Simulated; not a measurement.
# Single-point calculation of TaO$_{2}$

System: TaO$_{2}$ (P4₂/mnm, 6 atoms in the cell).
Method: DFT PBEsol, scalar-relativistic, plane waves, PAW, no spin polarisation.

The structure derives from a Materials Project entry. Figures and captions count atoms from 1; the log counts them from 0 in places.

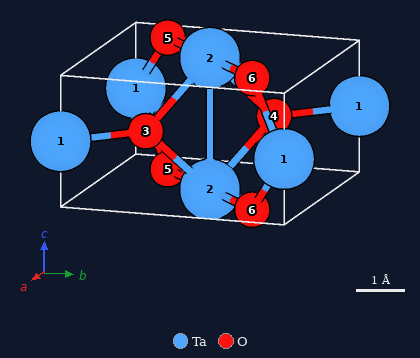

Figure 1. The structure (ball-and-stick view of the cell of the calculation, seen slightly off an axis; atoms are numbered from 1 in the order of the input). An atom can appear more than once, as a periodic image.

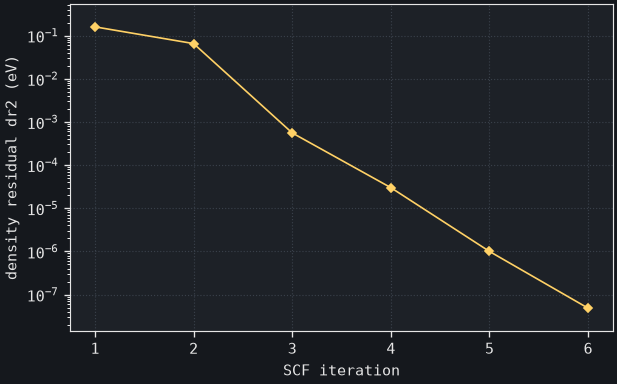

Figure 2. Convergence of the self-consistent field: density residual dr2 against the SCF iteration. The residual falls at every step.

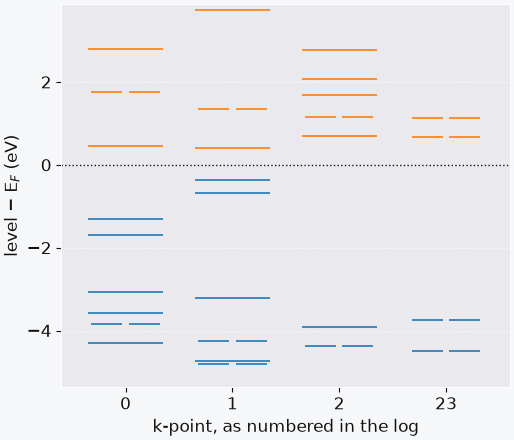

Figure 3. Kohn–Sham levels near the Fermi level (dotted) at the few k-points that the log prints; levels within 0.02 eV of each other stand side by side. The system is metallic on the full mesh.

The input that produced these results follows, with the program's output.

**Input file**
```yaml
crystal:
  lattice:
    - [5.007146, 0.0, 0.0]
    - [0.0, 5.007146, 0.0]
    - [0.0, 0.0, 2.876101]
  atoms:
    - { symbol: Ta, position: [0.0, 0.0, 0.5] }
    - { symbol: Ta, position: [0.5, 0.5, 0.0] }
    - { symbol: O, position: [0.714724, 0.285276, 0.5] }
    - { symbol: O, position: [0.285276, 0.714724, 0.5] }
    - { symbol: O, position: [0.214724, 0.214724, 0.0] }
    - { symbol: O, position: [0.785276, 0.785276, 0.0] }
basis:
  ecutwfc: 420
kpoints:
  mp_grid: { grid: [4, 4, 6] }
hamiltonian:
  xc: pbesol
scf:
  occupations: { method: gaussian, width: 0.1 }
output:
  forces: true
  stress: true
  eigenvalues: true
```

Launched with:
```bash
dft run input.yaml --threads 1 --pin off --max-ram 2560MiB --backend cpu --events-out ev --progress --plain --runs-dir out
```

**Output**
```
Engine: dft, x86_64-unknown-linux-gnu
Pseudopotentials: kind: paw
Pseudopotential: Ta, paw, valence charge 13, recommended cutoff 420 eV (normal), Ta.paw
Pseudopotential: O, paw, valence charge 6, recommended cutoff 420 eV (normal), O.paw
Functional definition: PBEsol
  exchange = pbesol_x
  correlation = pbesol_c
Crystal: 6 atoms, lattice volume = 72.108 Å³
Basis set: ecut = 420 eV, 1413 PW (Γ), exchange–correlation on 72×72×40 points (8 copies of the dense FFT grid, shifted against one another)
Bands: 31, of which v1, the nominal top of the filled ones, is band 25 counted from 1 (24 counted from 0)
Symmetry: 16 space group operations
Space group: P42/mnm (ITA 136), of the structure as read, at distance tolerance 4.2e-5 Å
k-points: 24 of 96
Non-local potential: Ta, projectors of the file, l = 0: 3, l = 1: 2, l = 2: 2, l = 3: 1
Non-local potential: O, projectors of the file, l = 0: 2, l = 1: 2, l = 2: 1
PAW form: soft (Blöchl's): semilocal exchange-correlation on the pseudo side does not see the compensation charge
PAW frozen core: Ta, regenerated for the run's functional, and the local potential with it (the file was generated under x = pbe(κ = 0.804, μ = 0.2195149727645171), c = pbe(β = 0.06672455060314922))
PAW frozen core: O, regenerated for the run's functional, and the local potential with it (the file was generated under x = pbe(κ = 0.804, μ = 0.2195149727645171), c = pbe(β = 0.06672455060314922))
PAW one-centre angular grid: Ta, 590 points (default); XC on 64 Gauss nodes
PAW one-centre angular grid: O, 110 points (default); XC on 64 Gauss nodes
Initial density: superposition of atomic densities (neutral atoms: chi_scale 0, normalization atom), corrected by the library's trained network
Initial wavefunctions: pseudopotential atomic-orbital guess
Functional: x = pbesol(κ = 0.804, μ = 0.12345679012345678), c = pbesol(β = 0.046)
SCF iter   1: F=—  HF=-21861.960555 eV  |F-HF|=—  |Δ(HF+E_count)|=         —  Δρ=1.67e-2  dr2=1.59e-1  ethr=1.77e-3  ⟨swp⟩=5.4  Hψ=3141  notcnv=0  defer=2
preconditioner: auto → LDOS  [metal: Δε(μ)=0.098 eV  Ē_g=11.057 eV  σ=0.100 eV  W_gap=0.49  n_scr=22 (ndim 8)  ℏωp=25.5 eV  f_vac=0.040  D(μ)=3.53/eV (n_scr^D=38)  β→1.0]
SCF iter   2: F=—  HF=-21861.941265 eV  |F-HF|=—  |Δ(HF+E_count)|=   1.93e-2  Δρ=1.24e-2  dr2=6.51e-2  ethr=3.18e-4  ⟨swp⟩=2.0  Hψ=1451  notcnv=0  defer=26
SCF iter   3: F=—  HF=-21861.923998 eV  |F-HF|=—  |Δ(HF+E_count)|=   1.73e-2  Δρ=9.36e-4  dr2=5.55e-4  ethr=1.30e-4  ⟨swp⟩=2.0  Hψ=1228  notcnv=0  defer=26
SCF iter   4: F=—  HF=-21861.923941 eV  |F-HF|=—  |Δ(HF+E_count)|=   5.74e-5  Δρ=2.09e-4  dr2=3.00e-5  ethr=1.11e-6  ⟨swp⟩=2.0  Hψ=1016  notcnv=0  defer=26
SCF iter   5: F=—  HF=-21861.923889 eV  |F-HF|=—  |Δ(HF+E_count)|=   5.25e-5  Δρ=5.30e-5  dr2=1.00e-6  ethr=6.01e-8  ⟨swp⟩=2.4  Hψ=1188  notcnv=0  defer=26
SCF iter   6: F=-21861.923889 eV  HF=-21861.923889 eV  |F-HF|=1.05e-8  |Δ(HF+E_count)|=   6.17e-7  Δρ=1.08e-5  dr2=4.85e-8  ethr=2.00e-10  ⟨swp⟩=10.0  Hψ=3642  notcnv=0
SCF 1 converged in 6 iterations: F = -21861.923889 eV  dr2 = 4.85e-8
  greatest PAW one-centre occupation: 1.000 electrons in one spin orbital (limit 2), on the Ta atom at site 1 (counted from 0), in its partial waves of l = 0
SCF converged after 6 iterations
Free energy (F): -21861.923889 eV
Harris-Foulkes:  -21861.923889 eV  (|F-HF|=1.05e-8)
Internal energy: -21861.906496 eV  (E = F + TS)
E sigma→0 (E₀):  -21861.915193 eV
Entropy (-TS):   -0.017393 eV (-2.899 meV/atom)
Fermi energy:    13.083124 eV
--- Per-component energies (eV) ---
  E_band       = -359.335627
  E_kinetic    = 1426.469126
  E_local      = -2876.420345  (includes V_loc(G=0)·N_el)
  E_nonlocal   = 226.275792
  E_hartree    = 1007.639024
  E_xc         = -722.579584
  E_vxc        = -777.918411  (∫ρ·V_xc dr)
  E_paw        = -17154.476749  (= ΣΔE_a)
  E_vpaw       = -373.027519  (= ΣTr[D̂ρ^β])
  E_aug_tail   = 0.010333  (compensation charges beyond the density's cutoff)
  E_ewald      = -3769.392539
  E_core_change = 0.568445  (= ΣΔE_core)
  E_smearing   = -0.017393  (= −TS)
  E_closure    = 0.000000  (closes the sum)
  Σ components = -21861.923889   (vs F -21861.923889, Δ=0.00e0)
--- Forces (eV/Å), atoms counted from 1 ---
  atom   1  Ta     0.00000000    -0.00000000     0.00000000
  atom   2  Ta     0.00000000     0.00000000     0.00000000
  atom   3  O     -0.04357358     0.04357358     0.00000000
  atom   4  O      0.04357358    -0.04357358     0.00000000
  atom   5  O     -0.04357358    -0.04357358     0.00000000
  atom   6  O      0.04357358     0.04357358     0.00000000
  max |Σ_I F_I| component: 6.94e-18 eV/Å
--- Stress (GPa, compression-positive) ---
       -7.836566       0.000000       0.000000
        0.000000      -7.836566       0.000000
        0.000000       0.000000      -8.001033
  P = ⅓ Tr σ = -7.8914 GPa (-78.914 kbar)
--- Band table (eV; the first three rows and the last of 24) ---
  k-point 0: bands = ["-56.4879", "-56.4833", "-23.3014", "-23.3014", "-22.9697", "-22.9697", "-22.5917", "-22.5647", "-7.8607", "-6.9715", "-6.0263", "-6.0263", "3.8184", "4.4018", "5.0777", "7.1653", "7.1653", "7.5593", "7.5593", "8.7884", "9.2352", "9.2352", "9.5072", "10.0114", "11.3940", "11.7697", "13.5291", "14.8376", "14.8376", "15.8681", "17.0384"]
  k-point 1: bands = ["-56.4752", "-56.4712", "-23.2742", "-23.2742", "-22.9316", "-22.9316", "-22.8211", "-22.7997", "-7.5551", "-6.7723", "-6.1592", "-6.1592", "4.4091", "4.8209", "5.4241", "6.3072", "6.3072", "7.6786", "8.2748", "8.2748", "8.3511", "8.8377", "8.8377", "9.8760", "12.4101", "12.7220", "13.4923", "14.4232", "14.4232", "16.8304", "17.0200"]
  k-point 2: bands = ["-56.4495", "-56.4472", "-23.2551", "-23.2447", "-23.2210", "-23.2210", "-22.8520", "-22.8520", "-6.8945", "-6.4364", "-6.4364", "-6.4230", "5.4797", "5.5766", "5.9073", "5.9073", "6.1323", "6.4036", "6.7966", "7.5739", "7.5739", "8.7085", "8.7085", "9.1571", "13.7672", "14.2419", "14.2419", "14.7675", "15.1543", "15.8635", "18.4366"]
  k-point 23: bands = ["-56.4359", "-56.4359", "-23.4582", "-23.4582", "-23.1961", "-23.1961", "-22.8114", "-22.8114", "-6.6279", "-6.6279", "-6.3407", "-6.3407", "5.4047", "5.4047", "5.5626", "5.5626", "6.4169", "6.4169", "6.6326", "6.6326", "8.5796", "8.5796", "9.3339", "9.3339", "13.7579", "13.7579", "14.2052", "14.2052", "17.3122", "17.3122", "19.0801"]
```

**Results in brief**

```tsv
quantity	value
outcome	converged
space group (tolerance 0.01 Å)	P4₂/mnm (136)
electrons treated	50
free energy	−21861.9239 eV
Fermi energy	13.083 eV
gap on the k-point mesh	none (metallic)
pressure	−7.89 GPa
largest force (length of the vector)	0.062 eV/Å
hardware	1 thread of Oxide Virtual Turin-like (Zen 5), 32 GiB of memory available, shared host
wall time	3.5 s
peak memory	0.39 GiB
```

**Remarks**

Spin–orbit coupling is left out, which matters for Ta. The cell is under a tension of 7.9 GPa at this level, so it is not at its equilibrium volume.
